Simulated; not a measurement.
# GdPd₃B: which moments are parallel?

GdPd₃B (space group Pm3̄m, No. 221). Collinear spins, LDA+U. Red arrows stand for moments up, blue ones for moments down; the arrows' direction in space is only a way to draw them. Other atoms are drawn small. Thin lines mark a cell that repeats in the calculation.

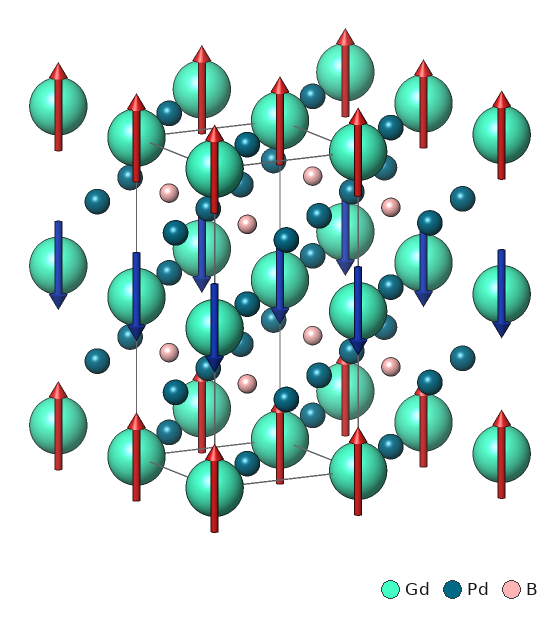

The Gd atoms carry 7.03 μB each, as the program attributes them to the atoms. Counted once each, as many moments point up as down, so the order is antiferromagnetic; the picture shows some atoms more than once. Seen from any one Gd atom, of the 6 Gd at 4.15 Å, 4 are parallel and 2 antiparallel; of the 12 Gd at 5.86 Å, 4 are parallel and 8 antiparallel. Whether this order is the lowest in energy takes runs of other orders to tell.

Cost of the run (SCF, LDA+U, spin-polarised, GdBPd3, 10 atoms, k-mesh 10×10×5, cutoff 420 eV): 45 s of wall time on 4 threads of Arm Neoverse V1, shared host.
